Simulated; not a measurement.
# SnO2: valence-band photoemission, part 2 of 3

What would valence photoemission of SnO2 look like, and what sets its shape?

DFT, PBE, plane-wave PAW, default files, scalar-relativistic (the session's first sound run).

So far: Set-up; Self-consistent run, DOS and bands.

### Step 2. Self-consistent run, DOS and bands (continued)

How the area divides among the shells (%):

| shell | 21.2 eV | 150 eV | 1486.7 eV | 2984.3 eV | 5414.7 eV |
| --- | --- | --- | --- | --- | --- |
| Sn 5s | 0.0 | 1.2 | 1.6 | 3.5 | 7.6 |
| Sn 5p | 2.9 | 0.4 | 1.4 | 2.5 | 4.2 |
| Sn 4d | 0.0 | 5.5 | 86.2 | 82.7 | 74.8 |
| O 2s | 0.0 | 34.6 | 9.6 | 10.7 | 13.1 |
| O 2p | 97.1 | 58.3 | 1.1 | 0.6 | 0.4 |

Cross sections used, in Mb an electron:

| shell | 21.2 eV | 150 eV | 1486.7 eV | 2984.3 eV | 5414.7 eV |
| --- | --- | --- | --- | --- | --- |
| Sn 5s | 0.0091 | 0.020 | 6.1e-4 | 1.7e-4 | 5.4e-5 |
| Sn 5p | 0.64 | 0.0077 | 3.7e-4 | 8.9e-5 | 2.2e-5 |
| Sn 4d | - | 0.036 | 0.0037 | 4.9e-4 | 7.0e-5 |
| O 2s | - | 0.15 | 9.4e-4 | 1.4e-4 | 2.4e-5 |
| O 2p | 2.7 | 0.098 | 6.3e-5 | 4.7e-6 | 4.6e-7 |

At this level the gap is 0.63 eV on the path.

### Step 3. With spin–orbit coupling

This step: DFT, PBE, plane-wave PAW, default files, with spin-orbit coupling.

Spin–orbit coupling splits and shifts levels of heavy atoms, so the bands are solved again with spinors.

File input.yaml:

```yaml
crystal:
  lattice:
    - [-3.248897, 3.41447, 3.414021]
    - [3.248897, -3.41447, 3.414021]
    - [3.248897, 3.41447, -3.414021]
  atoms:
    - { symbol: Sn, position: [0.5, 0.0, 0.0] }
    - { symbol: Sn, position: [0.5, 0.5, 0.5] }
    - { symbol: Sn, position: [0.003599, 0.753599, 0.25] }
    - { symbol: Sn, position: [0.996401, 0.246401, 0.75] }
    - { symbol: O, position: [0.806496, 0.803774, 0.497278] }
    - { symbol: O, position: [0.806496, 0.309218, 0.002722] }
    - { symbol: O, position: [0.302435, 0.24594, 0.056495] }
    - { symbol: O, position: [0.689445, 0.24594, 0.443505] }
    - { symbol: O, position: [0.310555, 0.75406, 0.556495] }
    - { symbol: O, position: [0.193504, 0.690782, 0.997278] }
    - { symbol: O, position: [0.697565, 0.75406, 0.943505] }
    - { symbol: O, position: [0.193504, 0.196226, 0.502722] }
kpoints:
  mp_grid: { grid: [6, 6, 6] }
  band_path:
    path:
      - [[0.0, 0.0, 0.0], [0.5, -0.5, 0.5], [0.476342, -0.476342, 0.523658]]
      - [[-0.476342, 0.476342, 0.476342], [0.0, 0.0, 0.0], [0.499934, 0.499934, -0.499934]]
      - [[0.500066, -0.499934, 0.499934], [0.5, -0.5, 0.5]]
      - [[0.0, 0.0, 0.0], [0.0, 0.5, 0.0], [0.25, 0.25, 0.25], [0.5, 0.0, 0.0], [0.0, 0.0, 0.0]]
    npoints: 10
scf:
  occupations: { method: fermi_dirac, width: 0.02 }
  n_extra_bands: 56
hamiltonian:
  xc: pbe
  pseudopotentials: { kind: paw_fr }
output:
  forces: true
  stress: true
  dos:
    projected: true
    de: 0.05
    e_range: [-28, 12]
    nscf_kmesh: { grid: [8, 8, 8] }
    method: { smearing: { sigma: 0.08, scheme: gaussian } }
  fatbands: true
magnetization:
  noncollinear: true
  spin_orbit: true
```

Launch:

```sh
> dft run input.yaml --threads 4 --pin off --max-ram 8192MiB --backend cpu --events-out ev --progress --plain --runs-dir out
```

Numbers of over 12 decimals in the logs are rounded to 6 here.

The program printed:

```text
[...]
non-collinear run that drives no moment, with spin-orbit: no starting moment large enough to seed its density (crystal.atoms[].spin), no starting occupations that ask for one, no magnetisation constraint and no magnetic field, so the semilocal B_xc is pinned to zero
Crystal: 12 atoms, lattice volume = 151.491 Å³
Basis set: ecut = 420 eV, 2975 PW (Γ), exchange–correlation on 80×80×80 points (8 copies of the dense FFT grid, shifted against one another)
Bands: 160, of which v1, the nominal top of the filled ones, is band 104 counted from 1 (103 counted from 0)
Symmetry: 8 space group operations + 8 with time reversal
[...]
k-points: 46 of 216
Projection manifold: j_resolved (fully-relativistic pseudo-atomic orbitals)
[...]
SCF iter   1: F=—  HF=-28646.324762 eV  |F-HF|=—  |Δ(HF+E_count)|=         —  Δρ=8.33e-2  dr2=7.54e0  dr2_m=0.00e0 (ungated)  ethr=3.10e-3  |M|=0.00e0 ∫|m|=0.00e0 μB  |m|>n=0.0e0 m-floor=0.0e0 τ_xc=0.0e0  β_m=0.30  ⟨swp⟩=5.3  Hψ=16299  notcnv=0  defer=1596
[...]
spin=Noncollinear: Resta preconditioning applied to the charge; magnetization (m_x, m_y, m_z) channels mix plain (no charge-response kernel on spin).
SCF iter   2: F=—  HF=-28644.982443 eV  |F-HF|=—  |Δ(HF+E_count)|=    1.34e0  Δρ=5.27e-2  dr2=2.51e0  dr2_m=0.00e0 (ungated)  ethr=3.10e-3  |M|=0.00e0 ∫|m|=0.00e0 μB  |m|>n=0.0e0 m-floor=0.0e0 τ_xc=0.0e0  β_m=0.49  ⟨swp⟩=2.9  Hψ=5620  notcnv=0  defer=2236
[...]
SCF iter   9: F=-28644.453234 eV  HF=-28644.453234 eV  |F-HF|=1.47e-8  |Δ(HF+E_count)|=   3.09e-7  Δρ=2.64e-6  dr2=1.12e-8  dr2_m=0.00e0 (ungated)  ethr=9.62e-11  |M|=0.00e0 ∫|m|=0.00e0 μB  |m|>n=0.0e0 m-floor=0.0e0 τ_xc=0.0e0  ⟨swp⟩=13.9  Hψ=21759  notcnv=0
SCF 1 converged in 9 iterations: F = -28644.453234 eV  dr2 = 1.12e-8
[...]
NSCF: frozen V_eff on 94 k-points
[...]
SCF converged after 9 iterations
Magnetization: |M| = 0.0000 μB,  M = (+0.0000, +0.0000, +0.0000) μB
Absolute magnetization: 0.0000 μB (∫|m|)
  site 0: m = (+0.0000, +0.0000, +0.0000) μB, |m| = 0.0000 μB  (R = 0.86 Å)
  site 1: m = (+0.0000, +0.0000, +0.0000) μB, |m| = 0.0000 μB  (R = 0.86 Å)
  site 2: m = (+0.0000, +0.0000, +0.0000) μB, |m| = 0.0000 μB  (R = 0.86 Å)
  site 3: m = (+0.0000, +0.0000, +0.0000) μB, |m| = 0.0000 μB  (R = 0.86 Å)
  site 4: m = (+0.0000, +0.0000, +0.0000) μB, |m| = 0.0000 μB  (R = 0.86 Å)
  site 5: m = (+0.0000, +0.0000, +0.0000) μB, |m| = 0.0000 μB  (R = 0.86 Å)
  site 6: m = (+0.0000, +0.0000, +0.0000) μB, |m| = 0.0000 μB  (R = 0.86 Å)
  site 7: m = (+0.0000, +0.0000, +0.0000) μB, |m| = 0.0000 μB  (R = 0.86 Å)
  site 8: m = (+0.0000, +0.0000, +0.0000) μB, |m| = 0.0000 μB  (R = 0.86 Å)
  site 9: m = (+0.0000, +0.0000, +0.0000) μB, |m| = 0.0000 μB  (R = 0.86 Å)
  site 10: m = (+0.0000, +0.0000, +0.0000) μB, |m| = 0.0000 μB  (R = 0.86 Å)
  site 11: m = (+0.0000, +0.0000, +0.0000) μB, |m| = 0.0000 μB  (R = 0.86 Å)
Free energy (F): -28644.453234 eV
[...]
Internal energy: -28644.453234 eV  (E = F + TS)
E sigma→0 (E₀):  -28644.453234 eV
Fermi energy:    9.002205 eV
[...]
--- Forces (eV/Å), atoms counted from 1 ---
  atom   1  Sn     0.00000000     0.00000000    -0.00000000
  atom   2  Sn    -0.00000000     0.00000000    -0.00000000
  atom   3  Sn     0.00000000     0.00000000    -0.05877196
  atom   4  Sn     0.00000000     0.00000000     0.05877196
  atom   5  O      0.03316801    -0.00000000     0.03282444
  atom   6  O     -0.03316801    -0.00000000     0.03282444
  atom   7  O      0.00000000     0.03345928     0.03268916
  atom   8  O      0.00000000    -0.03345928     0.03268916
  atom   9  O      0.00000000     0.03345928    -0.03268916
  atom  10  O      0.03316801    -0.00000000    -0.03282444
  atom  11  O      0.00000000    -0.03345928    -0.03268916
  atom  12  O     -0.03316801    -0.00000000    -0.03282444
  max |Σ_I F_I| component: 8.67e-18 eV/Å
--- Stress (GPa, compression-positive) ---
       -1.421643       0.000000       0.000000
        0.000000      -0.589778       0.000000
        0.000000       0.000000      -0.560697
  P = ⅓ Tr σ = -0.8574 GPa (-8.574 kbar)
--- Band table (eV; the first three rows and the last of 46) ---
  k-point 0: bands = [... 100 lower, 7.9744, 7.9744, 8.6850, 8.6850, 9.3183, 9.3183, 13.0063, 13.0063, ... 52 higher]
  k-point 1: bands = [... 100 lower, 7.9751, 7.9751, 8.5828, 8.5828, 10.1485, 10.1485, 13.1432, 13.1432, ... 52 higher]
  k-point 2: bands = [... 100 lower, 8.0340, 8.0340, 8.3909, 8.3909, 11.4845, 11.4845, 13.2277, 13.2277, ... 52 higher]
  k-point 45: bands = [... 100 lower, 7.8452, 7.8452, 7.8469, 7.8469, 12.9250, 12.9250, 12.9258, 12.9258, ... 52 higher]
```

Wall time 5.8 min (4 threads of INTEL XEON PLATINUM 8581C at 2.10GHz (Emerald Rapids), shared host); peak memory 3 GiB; 23 min of CPU time.

This step gave:

```
free energy                  : -28644.4532 eV
pressure                     : -0.8574 GPa
gap on the k-mesh            : 0.6333 eV
gap on the path              : 0.6333 eV
least direct gap on the path : 0.6333 eV
```

Electronic bands along the path, in eV, zero at the valence-band maximum; v1 is the highest filled band, c1 the lowest empty one:

| point | v4 | v3 | v2 | v1 | c1 | c2 | c3 | c4 |
| --- | --- | --- | --- | --- | --- | --- | --- | --- |
| Γ | -0.71 | -0.71 | 0.00 | 0.00 | 0.63 | 0.63 | 4.32 | 4.32 |
| X | -0.84 | -0.84 | -0.84 | -0.84 | 4.24 | 4.24 | 4.24 | 4.24 |
| F0 | -0.84 | -0.84 | -0.84 | -0.84 | 4.25 | 4.25 | 4.25 | 4.25 |
| jump to Σ0 | -0.84 | -0.84 | -0.84 | -0.84 | 4.25 | 4.25 | 4.25 | 4.25 |
| Γ | -0.71 | -0.71 | 0.00 | 0.00 | 0.63 | 0.63 | 4.32 | 4.32 |
| Λ0 | -0.84 | -0.84 | -0.84 | -0.84 | 4.24 | 4.24 | 4.24 | 4.24 |
| jump to G0 | -0.84 | -0.84 | -0.84 | -0.84 | 4.24 | 4.24 | 4.24 | 4.24 |
| X | -0.84 | -0.84 | -0.84 | -0.84 | 4.24 | 4.24 | 4.24 | 4.24 |
| jump to Γ | -0.71 | -0.71 | 0.00 | 0.00 | 0.63 | 0.63 | 4.32 | 4.32 |
| R | -0.49 | -0.49 | -0.46 | -0.46 | 3.97 | 3.97 | 3.97 | 3.97 |
| W | -0.76 | -0.76 | -0.75 | -0.75 | 4.92 | 4.92 | 4.93 | 4.93 |
| S | -0.59 | -0.59 | -0.59 | -0.59 | 3.85 | 3.85 | 3.85 | 3.85 |
| Γ | -0.71 | -0.71 | 0.00 | 0.00 | 0.63 | 0.63 | 4.32 | 4.32 |

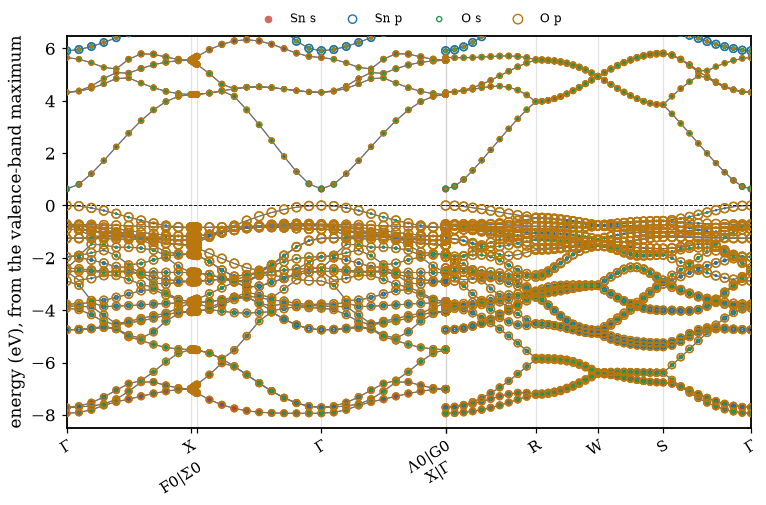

Electronic bands along the path; dots are coloured as in the legend, and their area grows with the weight.

Simulated valence spectra by photon energy, shown to 13 eV, since a deeper line would dwarf them at some energies; the 100 % can be that line's tail at the edge; this run's widths, added to any smearing of the DOS itself: Gaussian 0.3 eV, Lorentzian 0.2 eV plus 0.05 an eV of depth. The intensity by binding energy, zero at the valence-band maximum; values in % of the maximum within 13 eV:

| binding energy (eV) | 21.2 eV | 40.8 eV | 1486.7 eV | 9251.7 eV |
| --- | --- | --- | --- | --- |
| -1 | 1.83 | 1.92 | 6.89 | 1.93 |
| 0 | 10.5 | 10.5 | 14.4 | 3.26 |
| 1 | 98.4 | 98.5 | 95.1 | 16.2 |
| 2 | 48.3 | 48.3 | 74.7 | 24.5 |
| 3 | 38.3 | 37.7 | 74.1 | 36.2 |
| 4 | 37.1 | 36.1 | 81.1 | 50.3 |
| 5 | 18.5 | 18.2 | 55.6 | 42.1 |
| 6 | 10.7 | 11.2 | 58.3 | 60.6 |
| 7 | 13.4 | 13.9 | 80.0 | 99.7 |
| 8 | 4.17 | 4.58 | 35.5 | 33.4 |
| 9 | 0.986 | 1.39 | 22.1 | 9.46 |
| 10 | 0.519 | 1.02 | 24.2 | 7.48 |
| 11 | 0.340 | 0.971 | 29.6 | 7.99 |
| 12 | - | 1.09 | 38.4 | 9.88 |

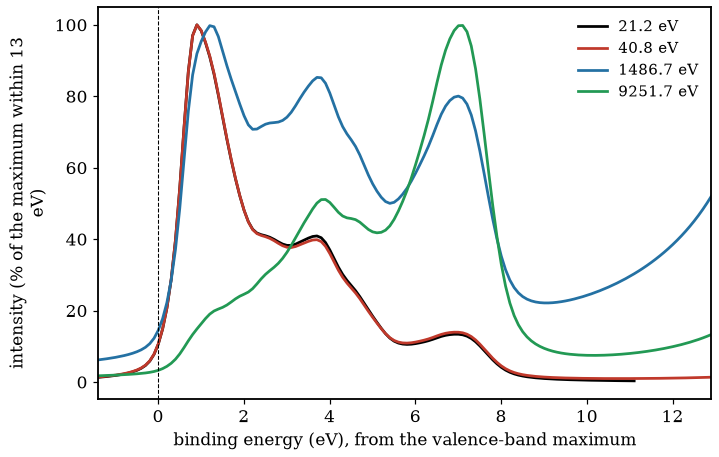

Intensity against binding energy.

Spectra as before, but with a recipe of its own (widths, and in some runs the light), which changes peak heights and what is resolved: Gaussian 0.3 eV, Lorentzian 0.2 eV plus 0.05 times the binding energy, unpolarised light, analyser at 54.7°, Fermi edge at 300 K; some photon energies differ too.

The two runs compared:

| quantity | this run | base run | difference |
| --- | --- | --- | --- |
| gap on the path (eV) | 0.6333 | 0.6271 | 0.00620 |
| least direct gap on the path (eV) | 0.6333 | 0.6271 | 0.00620 |
| gap on the k-mesh (eV) | 0.63331 | 0.62709 | 0.00622 |

### Step 4. With PBEsol

This step: DFT, PBEsol, plane-wave PAW, default files, scalar-relativistic.

The run is repeated with PBEsol on the same cell, to see how much the levels hang on the functional.

input.yaml, as its differences from that of step 3:

```diff
@@ -29,6 +29,6 @@
   occupations: { method: fermi_dirac, width: 0.02 }
-  n_extra_bands: 56
+  n_extra_bands: 28
 hamiltonian:
-  xc: pbe
-  pseudopotentials: { kind: paw_fr }
+  xc: pbesol
+  pseudopotentials: { kind: paw }
 output:
@@ -41,6 +41,2 @@
     nscf_kmesh: { grid: [8, 8, 8] }
-    method: { smearing: { sigma: 0.08, scheme: gaussian } }
   fatbands: true
-magnetization:
-  noncollinear: true
-  spin_orbit: true
```

The program printed:

```text
[...]
Crystal: 12 atoms, lattice volume = 151.491 Å³
Basis set: ecut = 420 eV, 2975 PW (Γ), exchange–correlation on 80×80×80 points (8 copies of the dense FFT grid, shifted against one another)
Bands: 80, of which v1, the nominal top of the filled ones, is band 52 counted from 1 (51 counted from 0)
Symmetry: 8 space group operations
[...]
k-points: 46 of 216
[...]
SCF iter   1: F=—  HF=-28286.110122 eV  |F-HF|=—  |Δ(HF+E_count)|=         —  Δρ=1.63e-2  dr2=3.24e-1  ethr=1.77e-3  ⟨swp⟩=5.8  Hψ=15610  notcnv=0  defer=426
[...]
SCF iter   8: F=-28286.018604 eV  HF=-28286.018604 eV  |F-HF|=2.42e-8  |Δ(HF+E_count)|=   3.02e-8  Δρ=4.80e-6  dr2=3.06e-8  ethr=9.62e-11  ⟨swp⟩=3.9  Hψ=10386  notcnv=0
SCF 1 converged in 8 iterations: F = -28286.018604 eV  dr2 = 3.06e-8
[...]
SCF converged after 8 iterations
Free energy (F): -28286.018604 eV
[...]
Internal energy: -28286.018604 eV  (E = F + TS)
E sigma→0 (E₀):  -28286.018604 eV
Fermi energy:    8.825833 eV
[...]
--- Forces (eV/Å), atoms counted from 1 ---
  atom   1  Sn     0.00000000     0.00000000     0.00000000
  atom   2  Sn     0.00000000     0.00000000    -0.00000000
  atom   3  Sn     0.00000000     0.00000000    -0.05929679
  atom   4  Sn     0.00000000     0.00000000     0.05929679
  atom   5  O      0.03920977     0.00000000     0.09005012
  atom   6  O     -0.03920977     0.00000000     0.09005012
  atom   7  O      0.00000000     0.09073581     0.03355637
  atom   8  O      0.00000000    -0.09073581     0.03355637
  atom   9  O      0.00000000     0.09073581    -0.03355637
  atom  10  O      0.03920977     0.00000000    -0.09005012
  atom  11  O      0.00000000    -0.09073581    -0.03355637
  atom  12  O     -0.03920977     0.00000000    -0.09005012
  max |Σ_I F_I| component: 1.39e-17 eV/Å
--- Stress (GPa, compression-positive) ---
       -7.735231       0.000000       0.000000
        0.000000      -6.005211       0.000000
        0.000000       0.000000      -5.979004
  P = ⅓ Tr σ = -6.5731 GPa (-65.731 kbar)
--- Band table (eV; the first three rows and the last of 46) ---
  k-point 0: bands = [... 48 lower, 7.7824, 7.8179, 7.8271, 8.5592, 9.0915, 12.7717, 12.7744, 14.0898, ... 24 higher]
  k-point 1: bands = [... 48 lower, 7.7504, 7.7807, 7.8350, 8.4545, 9.9395, 12.9159, 12.9902, 14.1070, ... 24 higher]
  k-point 2: bands = [... 48 lower, 7.7220, 7.8094, 7.8968, 8.2589, 11.2808, 13.0106, 13.5374, 14.1803, ... 24 higher]
  k-point 45: bands = [... 48 lower, 7.3689, 7.3703, 7.7061, 7.7078, 12.7116, 12.7125, 14.0194, 14.0266, ... 24 higher]
```

It took 24 s on 4 threads; peak memory 0.95 GiB; 96 s of CPU time.

This step gave:

| Property | Result |
| --- | --- |
| free energy | -28286.0186 eV |
| Fermi energy | 8.826 eV |
| pressure | -6.573 GPa |
| gap on the k-mesh | 0.5323 eV |
| share of occupied states in no projected shell | 0.0044 of the occupied states in the window |
| gap on the path | 0.5323 eV |
| least direct gap on the path | 0.5323 eV |

The electronic bands at the labelled points (eV, zero at the valence-band maximum; v1 is the highest filled band, c1 the lowest empty one):

| point | v4 | v3 | v2 | v1 | c1 | c2 | c3 | c4 |
| --- | --- | --- | --- | --- | --- | --- | --- | --- |
| Γ | -0.78 | -0.74 | -0.73 | 0.00 | 0.53 | 4.21 | 4.21 | 5.53 |
| X | -1.19 | -1.19 | -0.85 | -0.85 | 4.15 | 4.15 | 5.46 | 5.47 |
| F0 | -1.18 | -1.18 | -0.85 | -0.85 | 4.16 | 4.16 | 5.31 | 5.61 |
| jump to Σ0 | -1.18 | -1.18 | -0.85 | -0.85 | 4.16 | 4.16 | 5.31 | 5.61 |
| Γ | -0.78 | -0.74 | -0.73 | 0.00 | 0.53 | 4.21 | 4.21 | 5.53 |
| Λ0 | -1.19 | -1.19 | -0.85 | -0.85 | 4.15 | 4.15 | 5.46 | 5.47 |
| jump to G0 | -1.19 | -1.19 | -0.85 | -0.85 | 4.15 | 4.15 | 5.46 | 5.47 |
| X | -1.19 | -1.19 | -0.85 | -0.85 | 4.15 | 4.15 | 5.46 | 5.47 |
| jump to Γ | -0.78 | -0.74 | -0.73 | 0.00 | 0.53 | 4.21 | 4.21 | 5.53 |
| R | -0.82 | -0.81 | -0.50 | -0.47 | 3.89 | 3.89 | 5.47 | 5.49 |
| W | -0.79 | -0.79 | -0.77 | -0.77 | 4.85 | 4.85 | 4.86 | 4.86 |
| S | -0.76 | -0.76 | -0.61 | -0.60 | 3.77 | 3.77 | 5.72 | 5.73 |
| Γ | -0.78 | -0.74 | -0.73 | 0.00 | 0.53 | 4.21 | 4.21 | 5.53 |

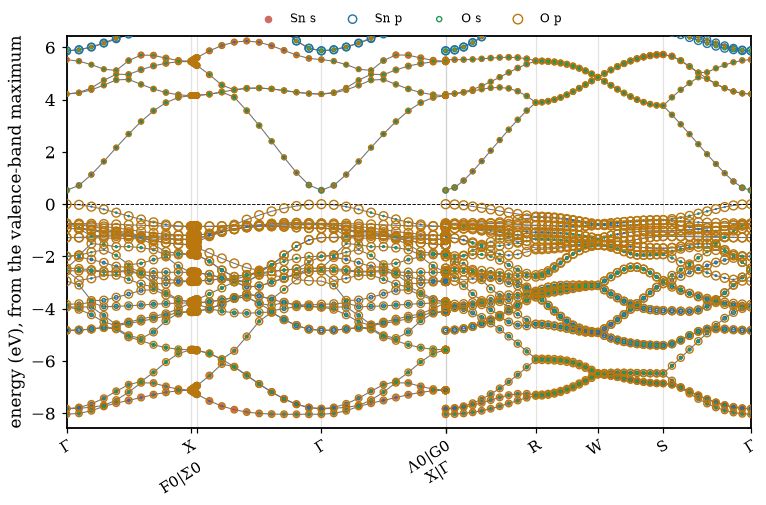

Electronic bands along the path; dots are coloured as in the legend, and their area grows with the weight.

The two runs compared:

| quantity | this run | base run | difference |
| --- | --- | --- | --- |
| gap on the path (eV) | 0.5323 | 0.6271 | -0.0948 |
| least direct gap on the path (eV) | 0.5323 | 0.6271 | -0.0948 |
| gap on the k-mesh (eV) | 0.53233 | 0.62709 | -0.0948 |

The two runs differ clearly in the gap on the path: 0.532 eV against 0.627 eV.

At this level the gap is 0.53 eV on the path.

(Continued in part 3 of 3.)

[Logs are printed without paths, hosts, clocks, repeated set-up lines and the standing remarks that a program may print on its own settings, such as how far it seeks lower states.]

[Hosts, paths, dates, database ids (printed as entryN), source tags and the programs' standing remarks are cut or masked in the printed files.]

[Maps of the electrostatic potential energy from the program leave out the sawtooth potential of an applied field or a dipole correction, so their vacuum need not be flat; work functions include it.]

[Peak lists hold at most the 14 tallest peaks of each spectrum; further lines can be left out.]
